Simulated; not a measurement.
## Single-point calculation, with input and output: SrVO₃

The run: single-point calculation of SrVO₃ (Pm-3m, 10 atoms in the cell). Method and program: DFT PBE+U, scalar-relativistic, plane waves, PAW, Ueff = 3.25 eV on V d, spin-polarised.

The structure derives from an entry of the Crystallography Open Database. Figures and captions count atoms from 1; the log counts them from 0 in places.

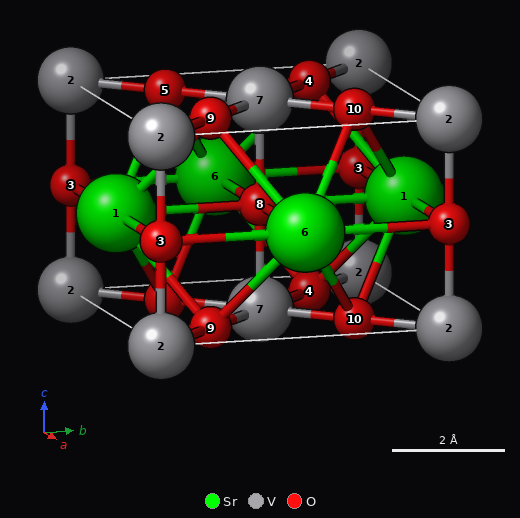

*The input geometry (ball-and-stick view of the cell of the calculation, seen slightly off an axis; atoms are numbered from 1 in the order of the input).*

### Input
```yaml
crystal:
  lattice:
    - [0.0, 3.8409, 3.8409]
    - [0.0, -3.8409, 3.8409]
    - [3.8409, 0.0, 0.0]
  atoms:
    - { symbol: Sr, position: [0.5, 0.0, 0.5] }
    - { symbol: V, position: [0.0, 0.0, 0.0], spin: 1.0 }
    - { symbol: O, position: [0.0, 0.0, 0.5] }
    - { symbol: O, position: [0.25, -0.25, 0.0] }
    - { symbol: O, position: [0.25, 0.25, 0.0] }
    - { symbol: Sr, position: [1.0, 0.5, 0.5] }
    - { symbol: V, position: [0.5, 0.5, 0.0], spin: 1.0 }
    - { symbol: O, position: [0.5, 0.5, 0.5] }
    - { symbol: O, position: [0.75, 0.25, 0.0] }
    - { symbol: O, position: [0.75, 0.75, 0.0] }
basis:
  ecutwfc: 420
  ecutrho_ratio: 4
kpoints:
  mp_grid: { grid: [4, 4, 6] }
hamiltonian:
  xc: pbe
  hubbard: { sites: [{ species: V, l: d, u_eff: 3.25 }] }
scf:
  occupations: { method: gaussian, width: 0.05 }
  lower_state_search: "off"
output:
  forces: true
  stress: true
  eigenvalues: true
  populations: true
  hubbard: { sites: [{ species: V, l: d }] }
magnetization:
  spin_polarized: true
checkpoint:
  read: start.run
  write: ck
  compress: false
  write_wavefunctions: false
  write_every: 100000
```

Launched with:
```bash
dft run input.yaml --threads 4 --pin off --max-ram 10240MiB --backend cpu --events-out ev --progress --plain --runs-dir out
```

### What the program printed
```
checkpoint.read: the saved state is not known to keep all of this run's symmetry; the run is made under 2 of its 32 symmetry operations, on 52 k-points of its mesh in the place of 24
Sr: projections on atomic orbitals take those of the free atom [Ar 3d10] 4s2 4p6 5s2, of charge +0.00 (hamiltonian.pseudopotentials.projection_atoms); the dataset's partial waves leave at most 2.8e-6 of an orbital's norm unspanned inside its sphere
V: projections on atomic orbitals take those of the free atom [Ne] 3s2 3p6 3d3 4s2, of charge +0.00 (hamiltonian.pseudopotentials.projection_atoms); the dataset's partial waves leave at most 5.8e-7 of an orbital's norm unspanned inside its sphere
O: projections on atomic orbitals take those of the free atom [He] 2s2 2p4, of charge +0.00 (hamiltonian.pseudopotentials.projection_atoms); the dataset's partial waves leave at most 1.9e-8 of an orbital's norm unspanned inside its sphere
Engine: dft, x86_64-unknown-linux-gnu
Pseudopotentials: kind: paw
Pseudopotential: Sr, paw, valence charge 10, recommended cutoff 420 eV (normal), Sr.paw
Pseudopotential: V, paw, valence charge 13, recommended cutoff 420 eV (normal), V.paw
Pseudopotential: O, paw, valence charge 6, recommended cutoff 420 eV (normal), O.paw
Functional definition: PBE
  parameter kappa = 0.804
  parameter beta = 0.06672455060314922
  exchange = pbe_x(kappa = kappa, mu = beta*pi^2/3)
  correlation = pbe_c(beta = beta)
Crystal: 10 atoms, lattice volume = 113.326 Å³
Basis set: ecut = 420 eV, 2233 PW (Γ), exchange–correlation on 80×80×54 points (8 copies of the dense FFT grid, shifted against one another)
Bands: 52, of which v1, the nominal top of the filled ones, is band 41 counted from 1 (40 counted from 0)
Symmetry: 2 space group operations
k-points: 52 of 96
Non-local potential: Sr, projectors of the file, l = 0: 3, l = 1: 2, l = 2: 2
Non-local potential: V, projectors of the file, l = 0: 3, l = 1: 2, l = 2: 3, l = 3: 1
Non-local potential: O, projectors of the file, l = 0: 2, l = 1: 2, l = 2: 1
PAW form: soft (Blöchl's): semilocal exchange-correlation on the pseudo side does not see the compensation charge
PAW one-centre angular grid: Sr, 110 points (default); XC on 64 Gauss nodes
PAW one-centre angular grid: V, 590 points (default); XC on 64 Gauss nodes
PAW one-centre angular grid: O, 110 points (default); XC on 64 Gauss nodes
Initial density: read from a saved state, or passed on in memory by an earlier SCF of this step, an earlier step, the calling program or the single point that the run made first
Stability of the state it starts from, as read at its close in the collinear treatment: read near zero (lowest Ritz value 0.058 of the free energy's curvature over one without interaction, by its minimisation under the symmetry group of the SCF that read it); nothing settles its magnetic order
Starting moments: Σ|m| = 2 μB on 2 of 10 sites; this step starts from the density that it was given
Initial wavefunctions: pseudopotential atomic-orbital guess
Functional: x = pbe(κ = 0.804, μ = 0.2195149727645171), c = pbe(β = 0.06672455060314922)
iter 1 solved again at ethr=1.82e-6 eV; its pass at ethr=3.10e-3 eV (dr2=1.49e-3 eV) is discarded
SCF iter   1: F=—  HF=-16323.981802 eV  |F-HF|=—  |Δ(HF+E_count)|=         —  Δρ=3.28e-4 (↑3.28e-4 ↓2.84e-4)  dr2=3.55e-4  dr2_m=6.21e-6  M=2.000 μB ∫|m|=2.355 μB  β_m=0.30  ethr=1.82e-6  ⟨swp⟩=3.4  Hψ=37601  notcnv=0
preconditioner: auto → Kerker (q_TF=auto, 2.585 Å⁻¹)  [metal: Δε(μ)=0.045 eV  Ē_g=12.257 eV  σ=0.050 eV  W_gap=0.47  n_scr=30 (ndim 8)  ℏωp=27.5 eV  f_vac=0.000  D(μ)=0.88/eV (n_scr^D=4)]
spin=Collinear: Kerker preconditioning applied to the charge; magnetization (m = ρ↑ − ρ↓) channel mixes plain (no charge-response kernel on spin).
SCF iter   2: F=—  HF=-16323.981763 eV  |F-HF|=—  |Δ(HF+E_count)|=   3.95e-5  Δρ=1.65e-4 (↑1.65e-4 ↓1.12e-4)  dr2=3.55e-5  dr2_m=4.14e-6  M=2.000 μB ∫|m|=2.354 μB  β_m=0.37  ethr=4.33e-7  ⟨swp⟩=2.1  Hψ=6996  notcnv=0
SCF iter   3: F=—  HF=-16323.981766 eV  |F-HF|=—  |Δ(HF+E_count)|=   3.30e-6  Δρ=1.02e-4 (↑1.02e-4 ↓6.37e-5)  dr2=7.96e-6  dr2_m=2.12e-6  M=2.000 μB ∫|m|=2.354 μB  β_m=0.62  ethr=4.33e-8  ⟨swp⟩=1.5  Hψ=5908  notcnv=0
SCF iter   4: F=—  HF=-16323.981774 eV  |F-HF|=—  |Δ(HF+E_count)|=   7.98e-6  Δρ=4.57e-5 (↑4.57e-5 ↓1.57e-5)  dr2=2.77e-6  dr2_m=3.99e-7  M=2.000 μB ∫|m|=2.353 μB  β_m=0.74  ethr=9.71e-9  ⟨swp⟩=2.1  Hψ=8390  notcnv=0
SCF iter   5: F=—  HF=-16323.981775 eV  |F-HF|=—  |Δ(HF+E_count)|=   1.58e-6  Δρ=3.05e-5 (↑3.05e-5 ↓1.25e-5)  dr2=7.18e-7  dr2_m=2.35e-7  M=2.000 μB ∫|m|=2.352 μB  β_m=0.87  ethr=3.37e-9  ⟨swp⟩=2.1  Hψ=8698  notcnv=0
SCF iter   6: F=—  HF=-16323.981778 eV  |F-HF|=—  |Δ(HF+E_count)|=   2.70e-6  Δρ=2.83e-5 (↑2.83e-5 ↓1.33e-5)  dr2=9.03e-7  dr2_m=1.70e-7  M=2.000 μB ∫|m|=2.352 μB  β_m=0.53  ethr=8.76e-10  ⟨swp⟩=2.0  Hψ=9655  notcnv=0
SCF iter   7: F=—  HF=-16323.981781 eV  |F-HF|=—  |Δ(HF+E_count)|=   2.66e-6  Δρ=2.12e-5 (↑2.12e-5 ↓3.77e-6)  dr2=1.98e-7  dr2_m=1.29e-7  M=2.000 μB ∫|m|=2.352 μB  β_m=0.86  ethr=8.76e-10  ⟨swp⟩=2.0  Hψ=9644  notcnv=0
SCF iter   8: F=—  HF=-16323.981784 eV  |F-HF|=—  |Δ(HF+E_count)|=   3.56e-6  Δρ=1.88e-5 (↑1.88e-5 ↓8.50e-6)  dr2=3.86e-7  dr2_m=8.68e-8  M=2.000 μB ∫|m|=2.352 μB  β_m=0.73  ethr=1.22e-10  ⟨swp⟩=7.6  Hψ=24191  notcnv=0
SCF iter   9: F=—  HF=-16323.981787 eV  |F-HF|=—  |Δ(HF+E_count)|=   2.37e-6  Δρ=1.72e-5 (↑1.72e-5 ↓6.11e-6)  dr2=2.30e-7  dr2_m=7.87e-8  M=2.000 μB ∫|m|=2.352 μB  β_m=0.99  ethr=2.42e-10  ⟨swp⟩=2.1  Hψ=9717  notcnv=0
SCF iter  10: F=—  HF=-16323.981788 eV  |F-HF|=—  |Δ(HF+E_count)|=   1.46e-6  Δρ=1.76e-5 (↑1.76e-5 ↓3.40e-6)  dr2=2.54e-7  dr2_m=7.42e-8  M=2.000 μB ∫|m|=2.352 μB  β_m=1.00  ethr=2.42e-10  ⟨swp⟩=2.0  Hψ=9659  notcnv=0
SCF iter  11: F=—  HF=-16323.981790 eV  |F-HF|=—  |Δ(HF+E_count)|=   1.38e-6  Δρ=1.59e-5 (↑1.59e-5 ↓3.05e-6)  dr2=1.89e-7  dr2_m=6.32e-8  M=2.000 μB ∫|m|=2.352 μB  β_m=0.27  ethr=2.42e-10  ⟨swp⟩=2.0  Hψ=9682  notcnv=0
SCF iter  12: F=—  HF=-16323.981791 eV  |F-HF|=—  |Δ(HF+E_count)|=   1.09e-6  Δρ=1.15e-5 (↑1.15e-5 ↓2.82e-6)  dr2=9.32e-8  dr2_m=3.67e-8  M=2.000 μB ∫|m|=2.352 μB  β_m=0.45  ethr=1.22e-10  ⟨swp⟩=3.0  Hψ=19316  notcnv=0
iter 13 did not close the SCF: its close was put off for a magnetic moment that had not settled (scf_convergence_deferred on its scf_iter line)
SCF iter  13: F=-16323.981793 eV  HF=-16323.981793 eV  |F-HF|=3.24e-8  |Δ(HF+E_count)|=   1.86e-6  Δρ=7.76e-6 (↑7.76e-6 ↓2.90e-6)  dr2=6.63e-8  dr2_m=1.81e-8  M=2.000 μB ∫|m|=2.353 μB  β_m=1.00  ethr=1.14e-10  ⟨swp⟩=6.4  Hψ=23127  notcnv=0
SCF iter  14: F=-16323.981794 eV  HF=-16323.981794 eV  |F-HF|=4.80e-8  |Δ(HF+E_count)|=   1.33e-6  Δρ=4.35e-6 (↑4.35e-6 ↓3.94e-6)  dr2=6.64e-8  dr2_m=1.08e-9  M=2.000 μB ∫|m|=2.353 μB  ethr=8.08e-11  ⟨swp⟩=3.0  Hψ=23329  notcnv=0
SCF 1 converged in 14 iterations: F = -16323.981794 eV  dr2 = 6.64e-8
  greatest PAW one-centre occupation: 1.000 electrons in one spin orbital (limit 2), on the V atom at site 6 (counted from 0), in its partial waves of l = 0
```

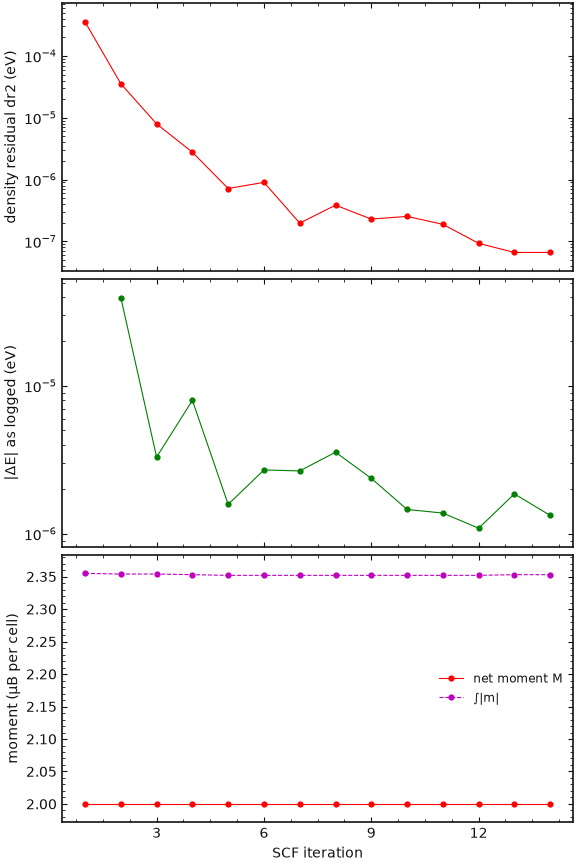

*Convergence of the self-consistent field: density residual dr2, size of the energy change and magnetic moment against the SCF iteration.*

The residual falls almost steadily, with no more than small rises. The net moment stays at 2.0 μB per cell.

```
SCF converged after 14 iterations
Magnetization: 2.0000 μB (42.0000 up, 40.0000 down)
Absolute magnetization: 2.3553 μB (∫|ρ↑−ρ↓|, with the PAW one-centre terms)
Spin contamination: 0.0420 ħ² per cell (⟨S²⟩ above its minimum at these occupations)
Per-site moments (μB) at R_I (Å): [(0.001475069684531238, 1.1203196547920067), (0.8292693312886477, 0.7921856249999999), (-0.015907528047738196, 0.792185625), (-0.027788614120318206, 0.7921856249999999), (-0.02778622467153007, 0.792185625), (0.0014750632892870585, 1.1203196547920067), (0.8292704171479434, 0.792185625), (-0.015907294997143627, 0.792185625), (-0.027788614120318304, 0.7921856249999999), (-0.02778622467152991, 0.7921856249999999)]
Free energy (F): -16323.981794 eV
Harris-Foulkes:  -16323.981794 eV  (|F-HF|=4.80e-8)
Internal energy: -16323.980701 eV  (E = F + TS)
E sigma→0 (E₀):  -16323.981248 eV
Entropy (-TS):   -0.001092 eV (-0.109 meV/atom)
Fermi energy:    11.901062 eV
--- Per-component energies (eV) ---
  E_band       = -444.513768
  E_kinetic    = 2224.028639
  E_local      = -5272.936820  (includes V_loc(G=0)·N_el)
  E_nonlocal   = 590.631708
  E_hartree    = 1960.761762
  E_xc         = -1057.496016
  E_vxc        = -1229.501319  (∫ρ·V_xc dr)
  E_hubbard    = 5.586241  (on-site DFT+U / exact-exchange correction)
  E_vhub       = 0.636755  (the Hubbard potential's part of the band-sum identity)
  E_paw        = -8556.457516  (= ΣΔE_a)
  E_vpaw       = -678.906822  (= ΣTr[D̂ρ^β])
  E_aug_tail   = 0.015390  (compensation charges beyond the density's cutoff)
  E_ewald      = -6218.114088
  E_smearing   = -0.001092  (= −TS)
  E_closure    = -0.000000  (closes the sum)
  Σ components = -16323.981794   (vs F -16323.981794, Δ=0.00e0)
--- Forces (eV/Å), atoms counted from 1 ---
  atom   1  Sr     0.00000000     0.00000000     0.00000000
  atom   2  V      0.00000000     0.00000000     0.00000000
  atom   3  O      0.00000000     0.00000000     0.00000000
  atom   4  O      0.11849371    -0.47451461    -0.00031373
  atom   5  O      0.11849141     0.00031227     0.47452313
  atom   6  Sr     0.00000000     0.00000000     0.00000000
  atom   7  V      0.00000000     0.00000000     0.00000000
  atom   8  O      0.00000000     0.00000000     0.00000000
  atom   9  O     -0.11849371     0.47451461     0.00031373
  atom  10  O     -0.11849141    -0.00031227    -0.47452313
  max |Σ_I F_I| component: 1.43e-17 eV/Å
--- Stress (GPa, compression-positive) ---
        7.663198       0.617267      -0.617275
        0.617276       6.991428      -0.873761
       -0.617283      -0.873767       6.991243
  P = ⅓ Tr σ = 7.2153 GPa (72.153 kbar)
--- Band table (eV; the first three rows and the last of 104) ---
  k-point 0 ↑: bands = ["-54.3662", "-54.3650", "-28.3681", "-28.3655", "-28.1838", "-28.1709", "-27.9915", "-27.9722", "-21.8708", "-21.8159", "-7.1418", "-6.3278", "-6.2313", "-6.2231", "-5.8736", "-5.8708", "-3.8954", "-3.8829", "-3.8806", "-3.7497", "-3.4943", "-3.4850", "5.4238", "5.5178", "6.0427", "6.9910", "7.3426", "7.3754", "7.3833", "7.4440", "8.4249", "9.0304", "9.0419", "9.4084", "9.4097", "9.4213", "9.9354", "10.0236", "10.2358", "10.2383", "10.2498", "10.5650", "11.4406", "12.7150", "12.8725", "13.2756", "13.5797", "13.7095", "14.6474", "16.2068", "16.2107", "17.3269"]
  k-point 1 ↑: bands = ["-54.3660", "-54.3650", "-28.3702", "-28.3680", "-28.1860", "-28.1725", "-27.9938", "-27.9742", "-21.8627", "-21.8098", "-7.1492", "-6.1920", "-6.1356", "-6.1283", "-5.9188", "-5.8602", "-3.8764", "-3.8711", "-3.8648", "-3.7007", "-3.6488", "-3.6421", "5.4975", "5.6663", "6.0458", "6.7266", "6.9698", "7.1494", "7.3402", "7.3599", "7.6122", "8.7085", "8.9121", "9.1680", "9.4429", "9.5132", "9.5279", "9.9419", "9.9877", "10.2696", "10.5878", "10.9281", "11.9771", "12.8544", "12.9939", "13.3536", "13.7593", "14.3866", "15.5515", "16.6759", "16.7011", "17.8814"]
  k-point 2 ↑: bands = ["-54.3656", "-54.3649", "-28.3748", "-28.3735", "-28.1902", "-28.1759", "-27.9980", "-27.9779", "-21.8467", "-21.7977", "-7.2333", "-5.9055", "-5.9011", "-5.8980", "-5.8640", "-5.8388", "-4.0983", "-3.9963", "-3.9950", "-3.8435", "-3.8353", "-3.3950", "5.4284", "6.0426", "6.0587", "6.1917", "6.3860", "6.4140", "6.8224", "7.3247", "7.3410", "8.0048", "8.2537", "8.4416", "8.7412", "9.8251", "9.8512", "10.2656", "10.3078", "10.3672", "10.6343", "11.7100", "12.7084", "13.1941", "13.2513", "13.5178", "13.8767", "15.4683", "17.0505", "17.6945", "17.7590", "17.8887"]
  k-point 51 ↓: bands = ["-53.3039", "-53.3038", "-27.7755", "-27.7755", "-27.1001", "-27.1001", "-26.5522", "-26.5521", "-21.8079", "-21.8079", "-6.3465", "-6.3464", "-6.2508", "-6.2506", "-6.2227", "-6.2226", "-3.7492", "-3.7492", "-3.4995", "-3.4995", "-3.4909", "-3.4909", "5.6327", "5.6328", "5.9545", "5.9546", "6.2216", "6.2217", "7.7482", "7.7483", "7.8636", "7.8637", "8.4421", "8.4422", "8.9906", "8.9907", "9.0357", "9.0359", "10.5294", "10.5295", "14.1472", "14.1472", "14.3435", "14.3435", "15.2358", "15.2359", "15.4133", "15.4133", "18.2840", "18.2840", "18.8439", "18.8439"]
Occupation matrices written to [file]
--- Löwdin populations: 10 sites ---
  site symbol       q [e]    m [muB]
     0     Sr      8.2613     0.0036
     1      V     11.6619     1.0732
     2      O      6.9172    -0.0203
     3      O      6.9109    -0.0356
     4      O      6.9109    -0.0356
     5     Sr      8.2613     0.0036
     6      V     11.6619     1.0732
     7      O      6.9173    -0.0203
     8      O      6.9109    -0.0356
     9      O      6.9109    -0.0356
  spilling = 0.008236 (of n_electrons = 82.000000)
--- Occupation matrices: 2 shells (run DFT+U table (all-electron-ortho-atomic); ε = 6.16e-3) ---
  V1 d_3D: site group Oh (m-3m); on the run's cell D4h (4/mmm)
  V1 d_3D up     Tr n = 2.1549  λ = 0.267 0.285 0.325 0.331 0.947  [xy 0.62 (T2g 0.90) T2g(0.90)/Eg(0.85) | yz 0.50 (T2g 0.85) T2g(0.85)/B2g(0.50) | z2 0.79 (Eg 0.80) Eg(0.80)/B1g(0.53) | x2-y2 0.94 (Eg 0.96) Eg(0.96)/A1g(0.60) | xz 0.55 (T2g 1.00) T2g(1.00)/Eg(0.62)]
  V1 d_3D dn     Tr n = 1.0869  λ = 0.138 0.178 0.178 0.293 0.300  [xz 0.54 (T2g 1.00) T2g(1.00)/Eg(0.61) | 2× xy 0.46 (T2g 1.00) T2g(1.00)/Eg(0.69) | z2 0.96 (Eg 1.00) Eg(1.00)/B1g(0.58) | x2-y2 0.97 (Eg 1.00) Eg(1.00)/A1g(0.58)]
  V6 d_3D: site group Oh (m-3m); on the run's cell D4h (4/mmm)
  V6 d_3D up     Tr n = 2.1549  λ = 0.267 0.285 0.325 0.331 0.947  [xz 0.62 (T2g 0.90) T2g(0.90)/Eg(0.85) | yz 0.50 (T2g 0.85) T2g(0.85)/B2g(0.50) | x2-y2 0.66 (Eg 0.80) Eg(0.80)/B1g(0.53) | z2 0.82 (Eg 0.96) Eg(0.96)/A1g(0.60) | xy 0.55 (T2g 1.00) T2g(1.00)/Eg(0.62)]
  V6 d_3D dn     Tr n = 1.0869  λ = 0.138 0.178 0.178 0.293 0.300  [xy 0.54 (T2g 1.00) T2g(1.00)/Eg(0.61) | 2× xz 0.46 (T2g 1.00) T2g(1.00)/Eg(0.69) | x2-y2 0.88 (Eg 1.00) Eg(1.00)/B1g(0.58) | z2 0.89 (Eg 1.00) Eg(1.00)/A1g(0.58)]
  Tr n, λ and their labels are of the run-group-symmetrised matrices; stabiliser: 4 of 64 elements of G0×{1,Θ} (closed), max defect 1.3e-5 at τ = 1.3e-3
```

### File populations.tsv
```
# site	symbol	l	j	q_up	q_dn
# orbitals = lowdin
# n_electrons = 82.000000
# spilling = 0.008236
# projection_atom_Sr: [Ar 3d10] 4s2 4p6 5s2
# projection_atom_V: [Ne] 3s2 3p6 3d3 4s2
# projection_atom_O: [He] 2s2 2p4
0	Sr	0_4S	-	0.978906	0.978467
0	Sr	0_5S	-	0.165728	0.162555
0	Sr	1_4P	-	2.987830	2.987862
1	V	0_3S	-	0.992292	0.992301
1	V	0_4S	-	0.219944	0.214281
1	V	1_3P	-	2.993729	2.994049
1	V	2_3D	-	2.161581	1.093697
2	O	0_2S	-	0.897850	0.898852
2	O	1_2P	-	2.550614	2.569929
3	O	0_2S	-	0.897998	0.899195
3	O	1_2P	-	2.539666	2.574041
4	O	0_2S	-	0.898000	0.899196
4	O	1_2P	-	2.539685	2.574057
5	Sr	0_4S	-	0.978906	0.978467
5	Sr	0_5S	-	0.165728	0.162555
5	Sr	1_4P	-	2.987830	2.987862
6	V	0_3S	-	0.992292	0.992301
6	V	0_4S	-	0.219944	0.214281
6	V	1_3P	-	2.993729	2.994049
6	V	2_3D	-	2.161582	1.093698
7	O	0_2S	-	0.897851	0.898852
7	O	1_2P	-	2.550618	2.569933
8	O	0_2S	-	0.897998	0.899195
8	O	1_2P	-	2.539666	2.574041
9	O	0_2S	-	0.898000	0.899196
9	O	1_2P	-	2.539685	2.574057
```

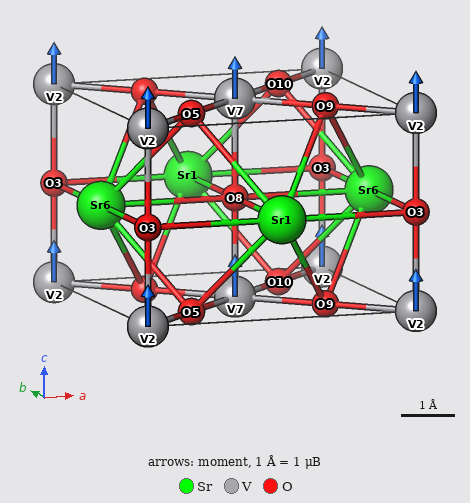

*Magnetic moments of the sites as blue arrows (ball-and-stick view of the cell of the calculation, seen slightly off an axis; atoms are numbered from 1 in the order of the input); small moments hardly show. The run is collinear, so the axis drawn is arbitrary.*

Site moments: V2, V7 (0.83 μB). They are counted near the atoms and needn't add up to the moment of the cell.

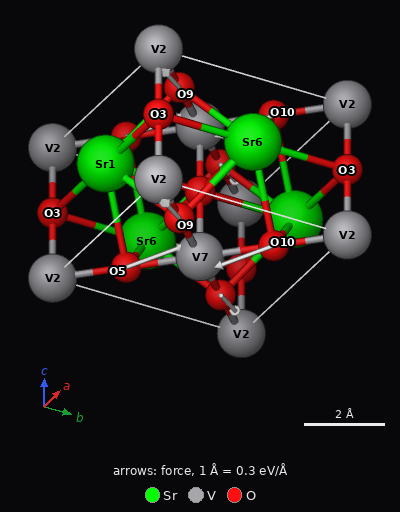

*Forces on the atoms as white arrows (ball-and-stick view of the cell of the calculation, seen at an oblique angle; atoms are numbered from 1 in the order of the input).*

The largest act on O4, O5, O9, O10 (0.49 eV/Å). The geometry is not a stationary point of this energy.

### Results in brief

- outcome: converged
- space group (tolerance 0.01 Å): Pm-3m (221)
- electrons treated: 82
- free energy: −16323.9818 eV
- Fermi energy: 11.901 eV
- gap on the k-point mesh: none (metallic)
- net moment of the cell: 2.00 μB
- integrated absolute moment: 2.36 μB
- pressure: 7.22 GPa
- largest force (length of the vector): 0.489 eV/Å
- hardware: 4 threads of Intel Xeon (Sapphire Rapids), 64 GiB of memory available, shared host
- wall time: 16 s (CPU time 58 s)
- peak memory: 0.97 GiB

### Remarks

The cell is under a pressure of 7.2 GPa at this level, so it is not at its equilibrium volume.
